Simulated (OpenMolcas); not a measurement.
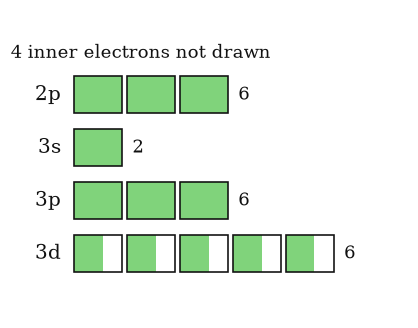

The outer shells of the leading configuration of the lowest level: a box for each of the 2l + 1 orbitals, shaded by the share of the shell that is filled, with the electron count at the right.

Co³⁺: multiconfigurational calculation (part 1 of 2)

- system: Co³⁺, among 6 point charges of −2.2 e at 2.04 Å, trigonal prism (D3h), axial distortion 0.87, whose field is part of the energies.
- method: state-averaged CASSCF, active space 6 electrons in the shell 3d, basis ANO-RCC-VDZP, DKH2 scalar Hamiltonian, spin-orbit coupling by RASSI with atomic mean-field integrals (OpenMolcas)

**The input**
```
&GATEWAY
Coord
1

Co 0.0 0.0 0.0
Basis=ANO-RCC-VDZP
Group=NoSym
NoMove
AngMom=0.0 0.0 0.0
AMFI
XField
6 Angstrom 0
1.383890 0.000000 1.498815 -2.200000
-0.691945 1.198484 1.498815 -2.200000
-0.691945 -1.198484 1.498815 -2.200000
1.383890 0.000000 -1.498815 -2.200000
-0.691945 1.198484 -1.498815 -2.200000
-0.691945 -1.198484 -1.498815 -2.200000
&SEWARD
&RASSCF
FileOrb=start.orb
Symmetry=1
Spin=5
nActEl=6 0 0
Inactive=9
Ras2=5
CIRoot=5 5 1
SDav=5
CIMx=300
Iter=120 100
PrWF=0.3
OrbListing=Nothing
MaxOrb=0
>>> COPY $Project.JobIph JOB001
&RASSCF
FileOrb=start.orb
Symmetry=1
Spin=3
nActEl=6 0 0
Inactive=9
Ras2=5
CIRoot=45 45 1
SDav=45
CIMx=300
Iter=120 100
PrWF=0.3
OrbListing=Nothing
MaxOrb=0
>>> COPY $Project.JobIph JOB002
&RASSCF
FileOrb=start.orb
Symmetry=1
Spin=1
nActEl=6 0 0
Inactive=9
Ras2=5
CIRoot=50 50 1
SDav=50
CIMx=300
Iter=120 100
PrWF=0.3
OrbListing=Nothing
MaxOrb=0
>>> COPY $Project.JobIph JOB003
&RASSI
NrOfJobIphs=3 5 45 50
1 2 3 4 5
1 2 3 4 5 6 7 8 9 10 11 12 13 14 15 16 17 18 19 20 21 22 23 24 25 26 27
28 29 30 31 32 33 34 35 36 37 38 39 40 41 42 43 44 45
1 2 3 4 5 6 7 8 9 10 11 12 13 14 15 16 17 18 19 20 21 22 23 24 25 26 27
28 29 30 31 32 33 34 35 36 37 38 39 40 41 42 43 44 45 46 47 48 49 50
IphNames
JOB001
JOB002
JOB003
EJob
SpinOrbit
DIPRint=1.0
SOCoupling=1000.0
Subsets=2
Property=9
'ANGMOM' 1 'ANGMOM' 2 'ANGMOM' 3 'MLTPL  1' 1 'MLTPL  1' 2 'MLTPL  1' 3
'AMFI' 1 'AMFI' 2 'AMFI' 3
SOProperty=3
'ANGMOM' 1 'ANGMOM' 2 'ANGMOM' 3
```

The file start.orb holds starting orbitals from an earlier step. A driver script formed the levels outside the program, from RASSI's spin-orbit matrix and the active-space energies, averaged over the components of each term or state.

Hardware: 1 CPU thread, shared host.

Run as:
```bash
OMP_NUM_THREADS=1 MOLCAS_MEM=1689 MOLCAS_PROJECT=a pymolcas a.inp > a.log  # once for each step of the input, in one work folder
```

**Output (extracts)**
```
--- SEWARD ---
Basis set label: CO.ANO-RCC...5S4P2D1F.

      Electronic valence basis set:
      ------------------
      Associated Effective Charge  27.000000 au
      Associated Actual Charge     27.000000 au
      Nuclear Model: Point charge

      Shell  nPrim  nBasis  Cartesian Spherical Contaminant
         s      21       5        X
         p      15       4        X
         d      10       2                 X
         f       6       1                 X
                  Relativistic Douglas-Kroll-Hess integrals:
                    - DKH order of Hamiltonian: 2
                    - DKH order of Properties : 0
                  Atomic mean-field integrals
--- RASSCF ---
Wave function specifications:
      -----------------------------

      Number of closed shell electrons          18
      Number of electrons in active shells       6
      Max number of holes in RAS1 space          0
      Max nr of electrons in RAS3 space          0
      Number of inactive orbitals                9
      Number of active orbitals                  5
      Number of secondary orbitals              20
      Spin quantum number                      2.0
      State symmetry                             1
Orbital specifications:
      -----------------------

      Symmetry species                           1
                                                 a
      Frozen orbitals                            0
      Inactive orbitals                          9
      Active orbitals                            5
      RAS1 orbitals                              0
      RAS2 orbitals                              5
      RAS3 orbitals                              0
      Secondary orbitals                        20
      Deleted orbitals                           0
      Number of basis functions                 34
      Number of CSFs                             5
      Number of root(s) required                 5
      Iter CI   SX   CI       RASSCF       Energy    max ROT     max BLB   max BLB  Level Ln srch  Step   QN
          iter iter root      energy       change     param      element    value   shift minimum  type update
 Nr of preliminary CI iterations:   1
      Total energies have been shifted. Add                -1000.00 au
        1   1    8    0  -399.78714055    0.00E+00  -1.57E-01*  11  24 1  5.05E-01*  0.36   0.00    SX    NO
        2   1    8    0  -400.09467060   -3.08E-01* -3.54E-02    7  20 1  2.97E-01*  0.77   0.00    SX    NO
        3   1    8    0  -400.12457972   -2.99E-02*  1.86E-02    9  22 1 -4.59E-02*  0.64   0.00    SX    NO
        4   1    7    0  -400.12754453   -2.96E-03* -1.88E-02    7  20 1  2.61E-02*  0.68   0.00    SX    NO
        5   1    7    0  -400.12821451   -6.70E-04* -2.39E-02   12  16 1 -9.21E-03*  0.66   1.14    QN   YES
        6   1    7    0  -400.12862031   -4.06E-04* -3.35E-02    9  22 1 -9.95E-03*  0.65   2.50    LS   YES
        7   1    7    0  -400.12895315   -3.33E-04* -3.76E-02    7  20 1 -1.50E-02*  0.65   1.68    QN   YES
        8   1    7    0  -400.12927496   -3.22E-04* -2.89E-02    7  20 1 -7.56E-03*  0.64   1.82    LS   YES
        9   1    7    0  -400.12935245   -7.75E-05*  4.89E-03   12  15 1 -6.52E-03*  0.63   1.05    QN   YES
       10   1    6    0  -400.12942114   -6.87E-05*  3.29E-03   12  15 1 -2.92E-03*  0.63   1.68    LS   YES
       11   1    6    0  -400.12943455   -1.34E-05* -1.66E-03    8  21 1  2.73E-03*  0.63   1.01    QN   YES
       12   1    5    0  -400.12943772   -3.18E-06*  1.61E-04    8  21 1  3.74E-04*  0.63   1.11    QN   YES
       13   1    5    0  -400.12943792   -2.02E-07*  5.67E-05   12  25 1  1.20E-04*  0.63   1.24    QN   YES
       14   1    4    0  -400.12943794   -1.24E-08*  5.43E-06    7  20 1 -1.60E-05   0.63   1.06    QN   YES
       15   1    4    0  -400.12943794   -2.78E-10  -2.52E-06    7  20 1 -3.85E-06   0.63   1.39    QN   YES
      Convergence after 15 iterations
       16   1    4    0  -400.12943794   -4.02E-11  -2.52E-06    9  22 1  6.32E-07   0.63   1.39    QN   YES
      Natural orbitals and occupation numbers for root  1
      sym 1:   2.000000   1.000000   1.000000   1.000000   1.000000
      Natural orbitals and occupation numbers for root  2
      sym 1:   1.000000   1.000000   1.000000   1.000000   2.000000
      Natural orbitals and occupation numbers for root  3
      sym 1:   1.000000   1.000000   2.000000   1.000000   1.000000
::    RASSCF root number  1 Total energy:  -1400.15296721
::    RASSCF root number  2 Total energy:  -1400.15296721
::    RASSCF root number  3 Total energy:  -1400.12214273
::    RASSCF root number  4 Total energy:  -1400.10955627
::    RASSCF root number  5 Total energy:  -1400.10955627
--- RASSCF ---
Wave function specifications:
      -----------------------------

      Number of closed shell electrons          18
      Number of electrons in active shells       6
      Max number of holes in RAS1 space          0
      Max nr of electrons in RAS3 space          0
      Number of inactive orbitals                9
      Number of active orbitals                  5
      Number of secondary orbitals              20
      Spin quantum number                      1.0
      State symmetry                             1
Orbital specifications:
      -----------------------

      Symmetry species                           1
                                                 a
      Frozen orbitals                            0
      Inactive orbitals                          9
      Active orbitals                            5
      RAS1 orbitals                              0
      RAS2 orbitals                              5
      RAS3 orbitals                              0
      Secondary orbitals                        20
      Deleted orbitals                           0
      Number of basis functions                 34
      Number of CSFs                            45
      Number of root(s) required                45
      Iter CI   SX   CI       RASSCF       Energy    max ROT     max BLB   max BLB  Level Ln srch  Step   QN
          iter iter root      energy       change     param      element    value   shift minimum  type update
 Nr of preliminary CI iterations:   1
      Total energies have been shifted. Add                -1000.00 au
        1   1    8    0  -399.95240032    0.00E+00   1.52E-02   11  24 1 -2.26E-02*  0.62   0.00    SX    NO
        2   1    8    0  -399.95338131   -9.81E-04* -8.33E-03    9  22 1 -1.86E-02*  0.59   0.00    SX    NO
        3   1    7    0  -399.95363893   -2.58E-04*  9.62E-03   12  16 1 -5.38E-03*  0.60   0.00    SX    NO
        4   1    7    0  -399.95379235   -1.53E-04* -7.72E-03   12  16 1 -4.26E-03*  0.59   0.00    SX    NO
        5   1    7    0  -399.95390962   -1.17E-04*  5.74E-02   12  16 1 -4.02E-03*  0.58   2.50    QN   YES
        6   1    6    0  -399.95430375   -3.94E-04*  3.08E-03   11  24 1  2.19E-03*  0.55   0.95    QN   YES
        7   1    6    0  -399.95431125   -7.50E-06*  9.31E-04    8  21 1  5.34E-04*  0.55   0.97    QN   YES
        8   1    5    0  -399.95431156   -3.14E-07*  5.55E-05    9  22 1  1.54E-04*  0.55   1.20    QN   YES
        9   1    5    0  -399.95431159   -2.43E-08*  2.13E-05   14  17 1 -1.63E-05   0.55   1.11    QN   YES
       10   1    4    0  -399.95431159   -8.81E-10   4.02E-06    7  20 1 -8.24E-06   0.55   1.26    QN   YES
      Convergence after 10 iterations
       11   1    4    0  -399.95431159   -8.25E-11   4.02E-06    9  22 1 -1.44E-06   0.55   1.26    QN   YES
      Natural orbitals and occupation numbers for root  1
      sym 1:   1.911866   1.013069   1.070810   1.012929   0.991326
      Natural orbitals and occupation numbers for root  2
      sym 1:   0.991328   1.012929   1.070807   1.013069   1.911866
      Natural orbitals and occupation numbers for root  3
      sym 1:   1.439800   0.727468   1.665463   0.727468   1.439800
::    RASSCF root number  1 Total energy:  -1400.03091731
::    RASSCF root number  2 Total energy:  -1400.03091731
::    RASSCF root number  3 Total energy:  -1400.02997758
::    RASSCF root number  4 Total energy:  -1400.02996289
::    RASSCF root number  5 Total energy:  -1400.02743772
::    RASSCF root number  6 Total energy:  -1400.02743772
::    RASSCF root number  7 Total energy:  -1400.02261694
::    RASSCF root number  8 Total energy:  -1400.02261694
::    RASSCF root number  9 Total energy:  -1400.02160576
::    RASSCF root number 10 Total energy:  -1400.00763963
::    RASSCF root number 11 Total energy:  -1400.00763963
::    RASSCF root number 12 Total energy:  -1400.00553198
::    RASSCF root number 13 Total energy:  -1400.00553198
::    RASSCF root number 14 Total energy:  -1400.00431025
::    RASSCF root number 15 Total energy:  -1400.00180780
::    RASSCF root number 16 Total energy:  -1400.00177551
::    RASSCF root number 17 Total energy:  -1399.99845472
::    RASSCF root number 18 Total energy:  -1399.99845472
::    RASSCF root number 19 Total energy:  -1399.99496437
::    RASSCF root number 20 Total energy:  -1399.99496437
::    RASSCF root number 21 Total energy:  -1399.99109349
::    RASSCF root number 22 Total energy:  -1399.98938193
::    RASSCF root number 23 Total energy:  -1399.98938193
::    RASSCF root number 24 Total energy:  -1399.98461169
::    RASSCF root number 25 Total energy:  -1399.98461169
::    RASSCF root number 26 Total energy:  -1399.98236620
::    RASSCF root number 27 Total energy:  -1399.97931598
::    RASSCF root number 28 Total energy:  -1399.97931598
::    RASSCF root number 29 Total energy:  -1399.97124468
::    RASSCF root number 30 Total energy:  -1399.97120211
--- RASSCF ---
Wave function specifications:
      -----------------------------

      Number of closed shell electrons          18
      Number of electrons in active shells       6
      Max number of holes in RAS1 space          0
      Max nr of electrons in RAS3 space          0
      Number of inactive orbitals                9
      Number of active orbitals                  5
      Number of secondary orbitals              20
      Spin quantum number                      0.0
      State symmetry                             1
Orbital specifications:
      -----------------------

      Symmetry species                           1
                                                 a
      Frozen orbitals                            0
      Inactive orbitals                          9
      Active orbitals                            5
      RAS1 orbitals                              0
      RAS2 orbitals                              5
      RAS3 orbitals                              0
      Secondary orbitals                        20
      Deleted orbitals                           0
      Number of basis functions                 34
      Number of CSFs                            50
      Number of root(s) required                50
      Iter CI   SX   CI       RASSCF       Energy    max ROT     max BLB   max BLB  Level Ln srch  Step   QN
          iter iter root      energy       change     param      element    value   shift minimum  type update
 Nr of preliminary CI iterations:   1
      Total energies have been shifted. Add                -1000.00 au
        1   1    7    0  -399.86770058    0.00E+00   7.32E-03   14  27 1 -9.95E-03*  0.55   0.00    SX    NO
        2   1    7    0  -399.86795170   -2.51E-04* -2.28E-03    9  22 1 -1.07E-02*  0.53   0.00    SX    NO
        3   1    7    0  -399.86801643   -6.47E-05*  3.51E-03   13  16 1 -1.94E-03*  0.53   0.00    SX    NO
        4   1    7    0  -399.86804705   -3.06E-05* -2.06E-03    9  22 1 -2.40E-03*  0.53   0.00    SX    NO
        5   1    6    0  -399.86806543   -1.84E-05*  8.12E-03   13  16 1 -1.14E-03*  0.53   2.50    QN   YES
        6   1    6    0  -399.86809755   -3.21E-05*  2.01E-03    7  20 1  1.25E-03*  0.52   1.21    QN   YES
        7   1    5    0  -399.86809948   -1.93E-06*  2.69E-05    7  20 1  2.75E-04*  0.52   1.04    QN   YES
        8   1    5    0  -399.86809952   -3.58E-08* -1.87E-05    8  21 1  3.68E-05   0.52   1.24    QN   YES
        9   1    4    0  -399.86809952   -2.53E-09   3.94E-06    9  22 1 -7.83E-06   0.52   1.12    QN   YES
      Convergence after  9 iterations
       10   1    4    0  -399.86809952   -1.35E-10   3.94E-06    9  22 1 -4.00E-06   0.52   1.12    QN   YES
      Natural orbitals and occupation numbers for root  1
      sym 1:   1.587257   0.635934   1.553619   0.635934   1.587257
      Natural orbitals and occupation numbers for root  2
      sym 1:   1.556999   0.604730   0.941084   1.078799   1.818388
      Natural orbitals and occupation numbers for root  3
      sym 1:   1.556831   0.604730   1.818497   0.941084   1.078859
::    RASSCF root number  1 Total energy:  -1399.97743633
::    RASSCF root number  2 Total energy:  -1399.97688697
::    RASSCF root number  3 Total energy:  -1399.97688697
::    RASSCF root number  4 Total energy:  -1399.97162000
::    RASSCF root number  5 Total energy:  -1399.97162000
::    RASSCF root number  6 Total energy:  -1399.96628259
::    RASSCF root number  7 Total energy:  -1399.96628259
::    RASSCF root number  8 Total energy:  -1399.96584559
::    RASSCF root number  9 Total energy:  -1399.96583858
::    RASSCF root number 10 Total energy:  -1399.95104081
::    RASSCF root number 11 Total energy:  -1399.95104081
::    RASSCF root number 12 Total energy:  -1399.95051133
::    RASSCF root number 13 Total energy:  -1399.95050964
::    RASSCF root number 14 Total energy:  -1399.95019446
::    RASSCF root number 15 Total energy:  -1399.94840986
::    RASSCF root number 16 Total energy:  -1399.94838514
::    RASSCF root number 17 Total energy:  -1399.94572806
::    RASSCF root number 18 Total energy:  -1399.94572806
::    RASSCF root number 19 Total energy:  -1399.94245606
::    RASSCF root number 20 Total energy:  -1399.94245606
::    RASSCF root number 21 Total energy:  -1399.93004226
::    RASSCF root number 22 Total energy:  -1399.93004226
::    RASSCF root number 23 Total energy:  -1399.91900162
::    RASSCF root number 24 Total energy:  -1399.90751850
::    RASSCF root number 25 Total energy:  -1399.90751849
::    RASSCF root number 26 Total energy:  -1399.90481621
::    RASSCF root number 27 Total energy:  -1399.90243292
::    RASSCF root number 28 Total energy:  -1399.90243292
::    RASSCF root number 29 Total energy:  -1399.89344324
::    RASSCF root number 30 Total energy:  -1399.88496570
```

(Continued in part 2.) Outcome of the run: converged.

Time and hardware: the OpenMolcas run behind this took 41 s of wall time on one thread (processor not recorded).
